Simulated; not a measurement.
## InAs (F-43m): lattice stability ahead of a resistivity run

The plan: relax InAs (F-43m), check its phonons, and, if the lattice is stable, compute its Eliashberg function and ρ(T).

Program: an electronic-structure code. Level of theory: DFT PBE, scalar-relativistic, plane waves, PAW. Results are calculated unless marked as measured.

## 1. The structure

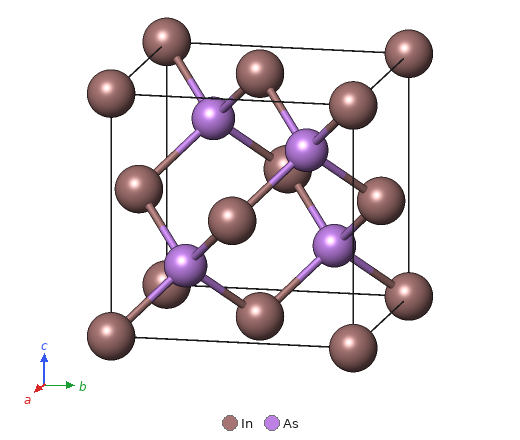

The starting structure, seen slightly off an axis (indium brown, arsenic purple). This picture shows the conventional cell, with its axes. Bonds to atoms that aren't drawn are left out. Some periodic images of atoms are drawn too.

Structure file:

```cif
data_structure
_symmetry_space_group_name_H-M 'P 1'
_symmetry_Int_Tables_number 1
_cell_length_a 4.2681
_cell_length_b 4.2681
_cell_length_c 4.2681
_cell_angle_alpha 60.000
_cell_angle_beta 60.000
_cell_angle_gamma 60.000
_cell_volume 54.98
loop_
_atom_site_label
_atom_site_type_symbol
_atom_site_fract_x
_atom_site_fract_y
_atom_site_fract_z
_atom_site_occupancy
In1 In 0.00000 0.00000 0.00000 1
As2 As 0.25000 0.25000 0.25000 1
```

## 2. Relaxation

Lattice constant and positions set the bands and the force constants, so the cell is relaxed first.

input.yaml

```yaml
crystal:
  lattice:
    - [0.0, 3.018, 3.018]
    - [3.018, 0.0, 3.018]
    - [3.018, 3.018, 0.0]
  atoms:
    - { symbol: In, position: [0.0, 0.0, 0.0] }
    - { symbol: As, position: [0.25, 0.25, 0.25] }
kpoints:
  mp_grid: { grid: [8, 8, 8] }
hamiltonian:
  xc: pbe
scf:
  occupations: { method: gaussian, width: 0.1 }
output:
  forces: true
  stress: true
  eigenvalues: true
  write_density: true
  write_potential: true
  elf: true
  volumetric_format: npy
relax:
  adjacent_minimum: "off"
  f_tol: 0.005
  max_steps: 80
  cell: { stress_tol: 0.05 }
```

Launch:

```
$ dft run input.yaml --threads 4 --pin off --max-ram 10240MiB --backend cpu --events-out ev --progress --plain --runs-dir out
```

Numbers of over 12 decimals in the logs are rounded to 6 here.

What it wrote:

```text
Engine: dft, aarch64-unknown-linux-gnu
Pseudopotentials: kind: paw
Pseudopotential: In, paw, valence charge 13, recommended cutoff 420 eV (normal), In.paw
Pseudopotential: As, paw, valence charge 15, recommended cutoff 420 eV (normal), As.paw
Functional definition: PBE
  parameter kappa = 0.804
  parameter beta = 0.066725
  exchange = pbe_x(kappa = kappa, mu = beta*pi^2/3)
  correlation = pbe_c(beta = beta)
Crystal: 2 atoms, lattice volume = 54.978 Å³
Basis set: ecut = 420 eV, 1067 PW (Γ), exchange–correlation on 60×60×60 points (8 copies of the dense FFT grid, shifted against one another)
Bands: 18, of which v1, the nominal top of the filled ones, is band 14 counted from 1 (13 counted from 0)
Symmetry: 24 space group operations
Space group: F-43m (ITA 216), of the structure as read, at distance tolerance 3.8e-5 Å
k-points: 29 of 512 (time reversal used)
Non-local potential: In, projectors of the file, l = 0: 2, l = 1: 2, l = 2: 2, l = 3: 2
Non-local potential: As, projectors of the file, l = 0: 2, l = 1: 2, l = 2: 3, l = 3: 1
PAW form: soft (Blöchl's): semilocal exchange-correlation on the pseudo side does not see the compensation charge
PAW one-centre angular grid: In, 590 points (default); XC on 64 Gauss nodes
PAW one-centre angular grid: As, 590 points (default); XC on 64 Gauss nodes
Initial density: superposition of atomic densities (neutral atoms: chi_scale 0, normalization atom), corrected by the library's trained network
Initial wavefunctions: pseudopotential atomic-orbital guess
Functional: x = pbe(κ = 0.804, μ = 0.219515), c = pbe(β = 0.066725)
SCF iter   1: F=—  HF=-10454.416253 eV  |F-HF|=—  |Δ(HF+E_count)|=         —  Δρ=2.35e-3  dr2=6.59e-3  ethr=1.77e-3  ⟨swp⟩=5.4  Hψ=2498  notcnv=0
preconditioner: auto → none  [insulator: Δε(μ)=0.941 eV  Ē_g=14.778 eV  σ=0.100 eV  W_gap=0.67  n_scr=14 (ndim 8)  ℏωp=21.2 eV  f_vac=0.106  D(μ)=0.06/eV (n_scr^D=0)  ε∞_Penn≈3.1]
SCF iter   2: F=—  HF=-10454.413375 eV  |F-HF|=—  |Δ(HF+E_count)|=   2.88e-3  Δρ=1.02e-3  dr2=5.97e-4  ethr=2.35e-5  ⟨swp⟩=2.0  Hψ=1018  notcnv=0
SCF iter   3: F=—  HF=-10454.413236 eV  |F-HF|=—  |Δ(HF+E_count)|=   1.39e-4  Δρ=2.97e-4  dr2=5.68e-5  ethr=2.13e-6  ⟨swp⟩=2.0  Hψ=784  notcnv=0
SCF iter   4: F=—  HF=-10454.413273 eV  |F-HF|=—  |Δ(HF+E_count)|=   3.73e-5  Δρ=9.92e-5  dr2=5.41e-6  ethr=2.03e-7  ⟨swp⟩=2.0  Hψ=639  notcnv=0
SCF iter   5: F=—  HF=-10454.413281 eV  |F-HF|=—  |Δ(HF+E_count)|=   7.49e-6  Δρ=3.14e-5  dr2=5.65e-7  ethr=1.93e-8  ⟨swp⟩=2.0  Hψ=929  notcnv=0
SCF iter   6: F=-10454.413280 eV  HF=-10454.413280 eV  |F-HF|=7.49e-10  |Δ(HF+E_count)|=   6.93e-8  Δρ=5.67e-6  dr2=1.28e-8  ethr=3.57e-10  ⟨swp⟩=9.5  Hψ=3859  notcnv=0
SCF 1 converged in 6 iterations: F = -10454.413280 eV  dr2 = 1.28e-8
  Residual-converged pass: ⟨swp⟩=1.0  Hψ=639  notcnv=0  max |occ|·‖R‖ = 7.1e-9 eV (tolerance 1.0e-8 eV)  dr2=1.28e-8  dr2_onsite=2.66e-8  max |Δocc| = 6.4e-11
  greatest PAW one-centre occupation: 0.999 electrons in one spin orbital (limit 2), on the As atom at site 1 (counted from 0), in its partial waves of l = 2
relax step   1: F+E_penalty+E_count = -10454.41328046 eV  Δ(F+E_penalty+E_count) = +0.000e0 eV  max|allowed force component| = 1.214e-16 eV/Å  Δτ_max = 0.0000 Å  P = +4.292 GPa  Ω = 54.978 Å³  (6 SCF iters, dr2 threshold 1.00e-7 eV, accepted)
Crystal: 2 atoms, lattice volume = 60.480 Å³
Basis set: ecut = 420 eV, 1243 PW (Γ), exchange–correlation on 60×60×60 points (8 copies of the dense FFT grid, shifted against one another)
Initial density: handed on by an earlier stage of this run
Initial wavefunctions: those handed on with the density
iter 1 solved again at ethr=2.90e-5 eV; its pass at ethr=3.10e-3 eV (dr2=8.11e-3 eV) is discarded
SCF iter   1: F=—  HF=-10454.460826 eV  |F-HF|=—  |Δ(HF+E_count)|=         —  Δρ=2.97e-3  dr2=7.82e-3  ethr=2.90e-5  ⟨swp⟩=2.4  Hψ=3521  notcnv=0
preconditioner: auto → none  [insulator: Δε(μ)=0.752 eV  Ē_g=14.356 eV  σ=0.100 eV  W_gap=0.68  n_scr=14 (ndim 8)  ℏωp=20.3 eV  f_vac=0.132  D(μ)=0.07/eV (n_scr^D=0)  ε∞_Penn≈3.0]
SCF iter   2: F=—  HF=-10454.460527 eV  |F-HF|=—  |Δ(HF+E_count)|=   2.99e-4  Δρ=1.35e-3  dr2=1.06e-3  ethr=2.79e-5  ⟨swp⟩=2.0  Hψ=632  notcnv=0
SCF iter   3: F=—  HF=-10454.460890 eV  |F-HF|=—  |Δ(HF+E_count)|=   3.62e-4  Δρ=4.76e-4  dr2=1.97e-4  ethr=3.77e-6  ⟨swp⟩=2.0  Hψ=927  notcnv=0
SCF iter   4: F=—  HF=-10454.460934 eV  |F-HF|=—  |Δ(HF+E_count)|=   4.42e-5  Δρ=1.19e-4  dr2=6.48e-6  ethr=7.03e-7  ⟨swp⟩=2.0  Hψ=929  notcnv=0
SCF iter   5: F=—  HF=-10454.460943 eV  |F-HF|=—  |Δ(HF+E_count)|=   8.84e-6  Δρ=2.54e-5  dr2=2.86e-7  ethr=2.31e-8  ⟨swp⟩=2.2  Hψ=667  notcnv=0
SCF iter   6: F=-10454.460943 eV  HF=-10454.460943 eV  |F-HF|=5.44e-9  |Δ(HF+E_count)|=   6.34e-7  Δρ=6.90e-6  dr2=2.71e-8  ethr=7.14e-10  ⟨swp⟩=10.8  Hψ=4127  notcnv=0
SCF 2 converged in 6 iterations: F = -10454.460943 eV  dr2 = 2.71e-8
relax step   2: F+E_penalty+E_count = -10454.46094325 eV  Δ(F+E_penalty+E_count) = -4.766e-2 eV  max|allowed force component| = 2.024e-17 eV/Å  Δτ_max = 0.0000 Å  P = -0.978 GPa  Ω = 60.480 Å³  energy of the carried Pulay correction = -1.150e-3 eV  (6 SCF iters, dr2 threshold 2.00e-7 eV, accepted)
Crystal: 2 atoms, lattice volume = 59.377 Å³
Basis set: ecut = 420 eV, 1211 PW (Γ), exchange–correlation on 60×60×60 points (8 copies of the dense FFT grid, shifted against one another)
iter 1 solved again at ethr=1.03e-6 eV; its pass at ethr=3.10e-3 eV (dr2=2.88e-4 eV) is discarded
SCF iter   1: F=—  HF=-10454.465066 eV  |F-HF|=—  |Δ(HF+E_count)|=         —  Δρ=5.59e-4  dr2=2.61e-4  ethr=1.03e-6  ⟨swp⟩=2.6  Hψ=3240  notcnv=0
preconditioner: auto → none  [insulator: Δε(μ)=0.812 eV  Ē_g=14.428 eV  σ=0.100 eV  W_gap=0.68  n_scr=14 (ndim 8)  ℏωp=20.4 eV  f_vac=0.113  D(μ)=0.07/eV (n_scr^D=0)  ε∞_Penn≈3.0]
SCF iter   2: F=—  HF=-10454.465046 eV  |F-HF|=—  |Δ(HF+E_count)|=   1.92e-5  Δρ=2.52e-4  dr2=3.43e-5  ethr=9.31e-7  ⟨swp⟩=2.0  Hψ=631  notcnv=0
SCF iter   3: F=—  HF=-10454.465050 eV  |F-HF|=—  |Δ(HF+E_count)|=   4.05e-6  Δρ=8.52e-5  dr2=6.02e-6  ethr=1.22e-7  ⟨swp⟩=2.0  Hψ=928  notcnv=0
SCF iter   4: F=—  HF=-10454.465051 eV  |F-HF|=—  |Δ(HF+E_count)|=   7.60e-7  Δρ=2.23e-5  dr2=2.08e-7  ethr=2.15e-8  ⟨swp⟩=2.0  Hψ=929  notcnv=0
SCF iter   5: F=-10454.465051 eV  HF=-10454.465051 eV  |F-HF|=1.34e-8  |Δ(HF+E_count)|=   2.37e-7  Δρ=4.65e-6  dr2=9.34e-9  ethr=7.14e-10  ⟨swp⟩=9.3  Hψ=3722  notcnv=0
SCF 3 converged in 5 iterations: F = -10454.465051 eV  dr2 = 9.34e-9
relax step   3: F+E_penalty+E_count = -10454.46505135 eV  Δ(F+E_penalty+E_count) = -4.108e-3 eV  max|allowed force component| = 3.527e-17 eV/Å  Δτ_max = 0.0000 Å  P = -0.136 GPa  Ω = 59.377 Å³  energy of the carried Pulay correction = -9.281e-4 eV  (5 SCF iters, dr2 threshold 2.00e-7 eV, accepted)
[...]
relax step   4: F+E_penalty+E_count = -10454.46515836 eV  Δ(F+E_penalty+E_count) = -1.070e-4 eV  max|allowed force component| = 2.486e-17 eV/Å  Δτ_max = 0.0000 Å  P = +0.006 GPa  Ω = 59.203 Å³  energy of the carried Pulay correction = -8.926e-4 eV  (4 SCF iters, dr2 threshold 4.64e-8 eV, accepted)
Initial wavefunctions: pseudopotential atomic-orbital guess (no wavefunctions were taken with the density)
iter 1 solved again at ethr=2.93e-7 eV; its pass at ethr=3.10e-3 eV (dr2=8.22e-5 eV) is discarded
SCF iter   1: F=—  HF=-10454.466012 eV  |F-HF|=—  |Δ(HF+E_count)|=         —  Δρ=1.09e-4  dr2=1.26e-6  ethr=2.93e-7  ⟨swp⟩=2.0  Hψ=3694  notcnv=0
preconditioner: auto → none  [insulator: Δε(μ)=0.814 eV  Ē_g=14.440 eV  σ=0.100 eV  W_gap=0.68  n_scr=14 (ndim 8)  ℏωp=20.5 eV  f_vac=0.115  D(μ)=0.07/eV (n_scr^D=0)  ε∞_Penn≈3.0]
SCF iter   2: F=—  HF=-10454.466026 eV  |F-HF|=—  |Δ(HF+E_count)|=   1.41e-5  Δρ=4.90e-5  dr2=2.71e-7  ethr=4.51e-9  ⟨swp⟩=2.0  Hψ=869  notcnv=0
SCF iter   3: F=—  HF=-10454.466031 eV  |F-HF|=—  |Δ(HF+E_count)|=   5.10e-6  Δρ=1.46e-5  dr2=1.90e-8  ethr=9.66e-10  ⟨swp⟩=2.0  Hψ=639  notcnv=0
SCF iter   4: F=—  HF=-10454.466032 eV  |F-HF|=—  |Δ(HF+E_count)|=   4.79e-7  Δρ=1.81e-6  dr2=8.39e-10  ethr=6.77e-11  ⟨swp⟩=2.0  Hψ=784  notcnv=0
SCF iter   5: F=—  HF=-10454.466032 eV  |F-HF|=—  |Δ(HF+E_count)|=   3.05e-9  Δρ=4.26e-7  dr2=2.17e-10  ethr=3.00e-12  ⟨swp⟩=2.8  Hψ=908  notcnv=0
SCF iter   6: F=-10454.466032 eV  HF=-10454.466032 eV  |F-HF|=1.82e-12  |Δ(HF+E_count)|=  5.82e-11  Δρ=1.00e-7  dr2=3.54e-12  ethr=1.00e-12  ⟨swp⟩=4.0  Hψ=2477  notcnv=0
SCF 5 converged in 6 iterations: F = -10454.466032 eV  dr2 = 3.54e-12
relax step   5: F+E_penalty+E_count = -10454.46603156 eV  Δ(F+E_penalty+E_count) = -8.732e-4 eV  max|allowed force component| = 1.446e-17 eV/Å  Δτ_max = 0.0000 Å  P = +0.002 GPa  Ω = 59.203 Å³  stress off target by 2.32e-3 GPa  SCF on the basis re-selected at this cell (its energy is not comparable with the rows above)  (6 SCF iters)
basis re-selected at this cell: Δ(F+E_penalty+E_count) = -8.732e-4 eV, ΔP = -0.003 GPa vs the last step (what re-selecting the basis moved, of the pressure what is left beyond the Pulay correction that the steps carried, after the strain that the cell walked since its last selection, with what the two solves' SCF thresholds leave and, on support functions, any second-order correction that the steps lacked; it is no m [...]
SCF converged after 6 iterations
Free energy (F): -10454.466032 eV
Harris-Foulkes:  -10454.466032 eV  (|F-HF|=1.82e-12)
Internal energy: -10454.465704 eV  (E = F + TS)
E sigma→0 (E₀):  -10454.465868 eV
Entropy (-TS):   -0.000328 eV (-0.164 meV/atom)
Fermi energy:    6.996686 eV
--- Per-component energies (eV) ---
  E_band       = -333.017561
  E_kinetic    = 345.294466
  E_local      = -3366.366770  (includes V_loc(G=0)·N_el)
  E_nonlocal   = -303.379428
  E_hartree    = 1620.642276
  E_xc         = -293.863232
  E_vxc        = -177.697156  (∫ρ·V_xc dr)
  E_paw        = -5990.613274  (= ΣΔE_a)
  E_vpaw       = -72.153238  (= ΣTr[D̂ρ^β])
  E_aug_tail   = 0.000034  (compensation charges beyond the density's cutoff)
  E_ewald      = -2466.179776
  E_smearing   = -0.000328  (= −TS)
  E_closure    = 0.000000  (closes the sum)
  Σ components = -10454.466032   (vs F -10454.466032, Δ=0.00e0)
--- Forces (eV/Å), atoms counted from 1 ---
  atom   1  In     0.00000000     0.00000000    -0.00000000
  atom   2  As    -0.00000000     0.00000000     0.00000000
  max |Σ_I F_I| component: 2.66e-17 eV/Å
--- Stress (GPa, compression-positive) ---
        0.002324      -0.000000      -0.000000
       -0.000000       0.002324       0.000000
       -0.000000       0.000000       0.002324
  P = ⅓ Tr σ = 0.0023 GPa (0.023 kbar)
--- Band table (eV; the first three rows and the last of 29) ---
  k-point 0: bands = [... 10 lower, -4.4791, 6.4189, 6.9640, 6.9640, 6.9640, 10.8447, 10.8447, 10.8447]
  k-point 1: bands = [... 10 lower, -4.3371, 5.0255, 6.7934, 6.7934, 7.8574, 10.9470, 11.1008, 11.1008]
  k-point 2: bands = [... 10 lower, -3.9500, 3.3819, 6.4528, 6.4528, 8.0402, 11.5132, 11.5132, 11.9171]
  k-point 28: bands = [... 10 lower, -2.7082, 1.5396, 4.2927, 4.3860, 10.8822, 11.2354, 11.7786, 13.0198]
--- Relaxed structure (4 steps of the walk, 4 accepted, 1 SCFs on fresh bases) ---
  F+E_penalty+E_count = -10454.46603156 eV   max|allowed force component| = 1.446e-17 eV/Å   (the final SCF, on the basis selected at the relaxed cell)
  cell:  # Å, volume = 59.2027 Å³
    - [0, 3.093407, 3.093407]
    - [3.093407, 0, 3.093407]
    - [3.093407, 3.093407, 0]
  atoms:
    - { symbol: In, position: [0, 0, 0] }
    - { symbol: As, position: [0.25, 0.25, 0.25] }
```

Elapsed: 4.1 s, on 4 threads of Arm Neoverse V2, shared host; peak memory 0.39 GiB; 15 s of CPU time.

Relaxation path:

| step | energy less that of the first step (eV) | largest force component (eV/Å) | pressure (GPa) | volume (Å³) |
| --- | --- | --- | --- | --- |
| 1 | 0.0000 | 0.0000 | 4.29 | 54.98 |
| 2 | -0.0477 | 0.0000 | -0.98 | 60.48 |
| 3 | -0.0518 | 0.0000 | -0.14 | 59.38 |
| 4 | -0.0519 | 0.0000 | 0.01 | 59.20 |
| 5* | -0.0528 | 0.0000 | 0.00 | 59.20 |

Relaxation steps marked * repeat the geometry before them on a plane-wave basis chosen anew for their cell, so energy and pressure can jump there.

Forces are held to the 24 operations that the run works with; a distortion that breaks them can't arise in this run.

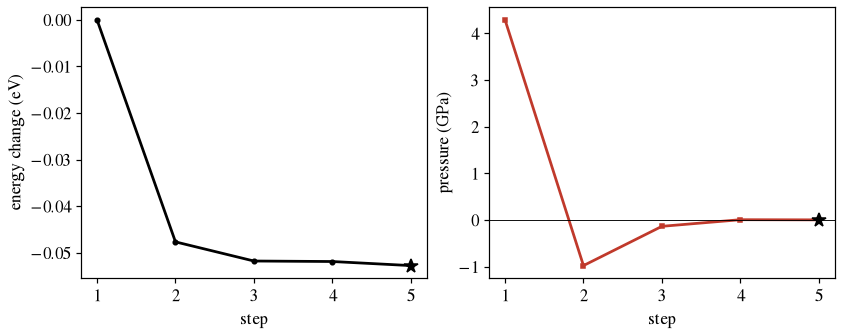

Energy and pressure along the relaxation. Stars mark steps on a basis chosen anew.

| conventional cell, symmetrised | before | after | change |
| --- | --- | --- | --- |
| a (Å) | 6.036 | 6.187 | +2.5 % |
| b (Å) | 6.036 | 6.187 | +2.5 % |
| c (Å) | 6.036 | 6.187 | +2.5 % |
| volume (Å³/atom) | 27.49 | 29.60 | +7.7 % |

The relaxed structure:

```
In As
1.0
     0.00000    3.09341    3.09341
     3.09341    0.00000    3.09341
     3.09341    3.09341    0.00000
In As
1 1
Direct
  0.00000 0.00000 0.00000
  0.25000 0.25000 0.25000
```

This step gave:

```yaml
gap_by_band_count: 8.88e-16 eV
pressure: 0.002324 GPa
volume_per_atom: 29.60 Å³
metallic_on_mesh: yes
gap_on_the_k_mesh: 0 eV
```

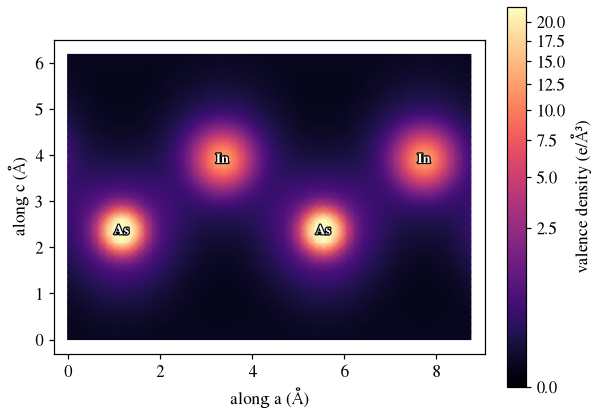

Valence density in the ac plane of a cell with a along [110], b along [-110] and c along [001] of the cube at fractional y = 0.000, with atoms of In and As within 0.2 Å of it. It is the smooth field of the valence electrons, not physical close to the nuclei. The map starts off the cell's origin, so that atoms lie inside it. The colour scale is stretched toward low values.

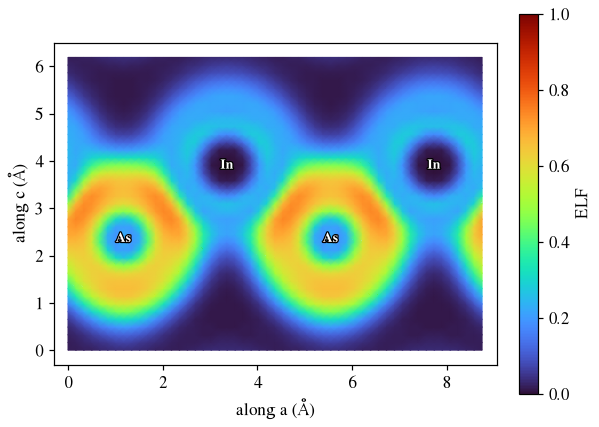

ELF in the ac plane of a cell with a along [110], b along [-110] and c along [001] of the cube at fractional y = 0.000, with atoms of In and As within 0.2 Å of it. It is the smooth field of the valence electrons, not physical close to the nuclei. The map starts off the cell's origin, so that atoms lie inside it.

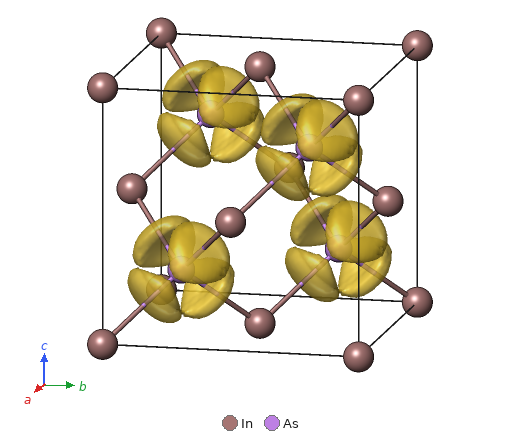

Surface of ELF = 0.66. Bonds to atoms that aren't drawn are left out.

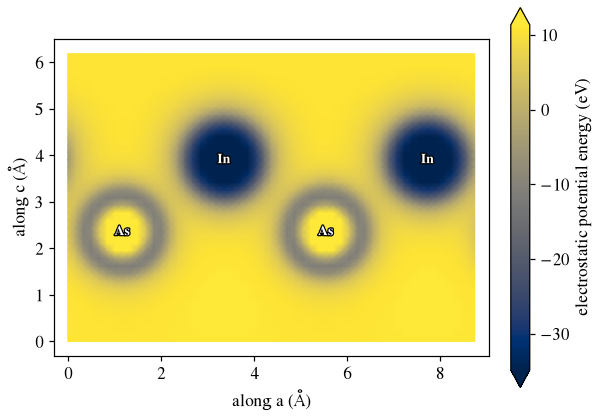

Electrostatic potential energy in the ac plane of a cell with a along [110], b along [-110] and c along [001] of the cube at fractional y = 0.000, with atoms of In and As within 0.2 Å of it. With pseudopotentials it is smooth inside the atoms' cores, unlike the true potential. The map starts off the cell's origin, so that atoms lie inside it.

The largest force is now zero by symmetry and the largest stress component 0.0023 GPa, small enough for phonons.

(Continued in part 2 of 3.)

[Logs are printed without paths, hosts, clocks, repeated set-up lines and the standing remarks that a program may print on its own settings, such as how far it seeks lower states.]

[Hosts, paths, dates, database ids (printed as entryN), source tags and the programs' standing remarks are cut or masked in the printed files.]
